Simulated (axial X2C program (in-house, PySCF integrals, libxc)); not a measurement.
# All-electron X2C curves of SnS

What are the state, bond length, wavenumber and bond energy of SnS, and what does spin–orbit coupling change?

Program: an in-house X2C program for linear molecules on PySCF integrals. Level of theory: all-electron X2C, Sn dyall-cv3z, S dyall-av3z. These are calculated values, not measurements.

**1. The job**

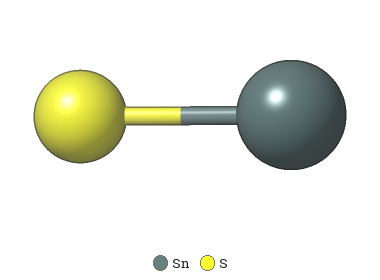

The two atoms at 2.240 Å (tin teal, sulfur yellow).

task.json

```json
{
 "zs": [
  50,
  16
 ],
 "q": 0,
 "bas": [
  "dyall-cv3z",
  "dyall-av3z"
 ],
 "levels": [
  "PBE0",
  "HF",
  "BHandHLYP"
 ],
 "cc": true,
 "r0": 2.24,
 "thr": -1.0,
 "nmax": 90,
 "npts": 10,
 "nst": 2,
 "ntry": 6
}
```

Keys: zs atomic numbers; q charge; bas basis sets; levels methods (HF also brings MP2); cc coupled cluster on or off; r0 starting distance in Å; thr threshold in hartree for freezing inner shells (an s shell follows its p shell); nmax most natural virtual spinors; npts points asked for on the curve; nst determinants followed; ntry starts of the search.

On the command line:

```sh
> python so2c.py task.json out
```

Spin-free means the one-electron spin-free X2C Hamiltonian; two-component (2c) means X2C with spin–orbit coupling and atomic mean-field two-electron Coulomb and Gaunt terms. Basis: Sn dyall-cv3z contracted to [11s12p9d4f1g], S dyall-av3z contracted to [9s8p3d2f]; Gaussian nuclei, density fitting. Masses: Sn 119.902 u, S 31.972 u.

Notation: σ, π±, δ± give the projection m of an orbital's angular momentum (0, ±1, ±2), α and β its spin, Λ and M_S the sums; ω is the projection of a spinor's total angular momentum and Ω the sum. Logs are in hartree.

After this run come: PBE0, spin-free; HF, spin-free; BHandHLYP, spin-free; MP2 and beyond, spin-free; PBE0, 2c; HF, 2c; BHandHLYP, 2c; MP2 and beyond, 2c.

Before running it: what results should come out? Wanted: for each run, Hamiltonian; Re; ωe; De; μ.

As calculated:

Lowest determinant that the search found at its distance, spin-free: M_S = 0, Λ = 0 (closed shell).

Lowest determinant that the search found at its distance, 2c: Ω = 0 (closed shell).

```tsv
Hamiltonian	level	Re (Å)	ωe (cm⁻¹)	De (eV)	μ (D)
spin-free	PBE0	2.207	500	4.95	-3.42
spin-free	HF	2.191	534	2.57	-4.06
spin-free	MP2	2.234	485	5.02	n/a
spin-free	CCSD	2.222	499	4.53	n/a
spin-free	CCSD(T)	2.239	476	4.83	n/a
spin-free	BHandHLYP	2.200	513	4.51	-3.69
2c	PBE0	2.208	499	4.91	-3.42
2c	HF	2.192	533	2.49	-4.05
2c	MP2	2.234	484	4.96	n/a
2c	CCSD	2.223	498	4.30	n/a
2c	CCSD(T)	2.239	475	4.57	n/a
2c	BHandHLYP	2.201	512	4.41	-3.68
```

Dipoles are positive if S is the positive end.

Measured (Huber and Herzberg, Constants of Diatomic Molecules, 1979): Re = 2.209026 Å, ωe = 487.26 cm⁻¹.

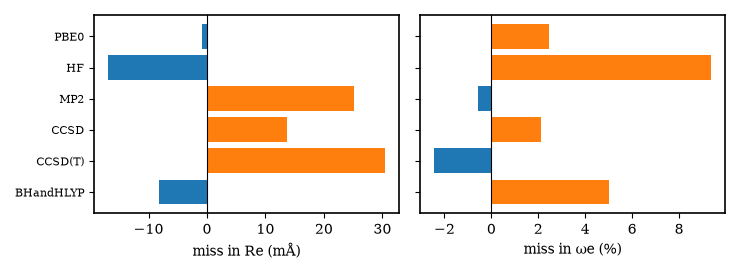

Differences in bond length and wavenumber from the measured constants (2c results).

**Reading.** Against the measured constants, the bond length is nearest at PBE0 (-1 mÅ) and farthest at CCSD(T) (+30 mÅ); the wavenumber is nearest at MP2 (-0.6 %) and farthest at HF (+9.4 %). Hartree–Fock makes the bond too short and too stiff against this reference, as it mostly does. At CCSD(T), going from spin-free to two-component changes Re by +1 mÅ, ωe by -0.2 %; the spin-free picture holds up (part of it comes from the scalar share of the two-electron terms). De moves by -0.26 eV; both De rest on single-determinant atoms, which can miss part of an open shell's spin–orbit lowering.

De refers to Sn + S, each in the lowest determinant found, which need not be this curve's own limit. The state is a single determinant with fixed occupations, the lowest that a limited PBE0 search found. Closed shells are restricted here (equal orbitals for both partners), which fails at long range if the bond breaks into open shells. Dissociation energies refer to the lowest single-determinant-based atoms at the same level and basis. CCSD and (T) use frozen natural virtuals with an MP2 correction for the truncation. With the outer-core shells frozen, correlated bond lengths of heavy atoms tend to come out a few hundredths of an ångström too long. T1 at Re is 0.026 (Lee–Taylor), above the customary mark of 0.02.

**Sources of the measured values.**

From Huber and Herzberg, Constants of Diatomic Molecules, 1979, for the gas: bond length Re 2.20903 Å; harmonic wavenumber ωe 487.26 cm⁻¹.

Run times: 11 timed runs behind this (inputs of 2 atoms) needed 1.9 to 26 s of wall time each (median 5.1 s), on one thread (processor not recorded).
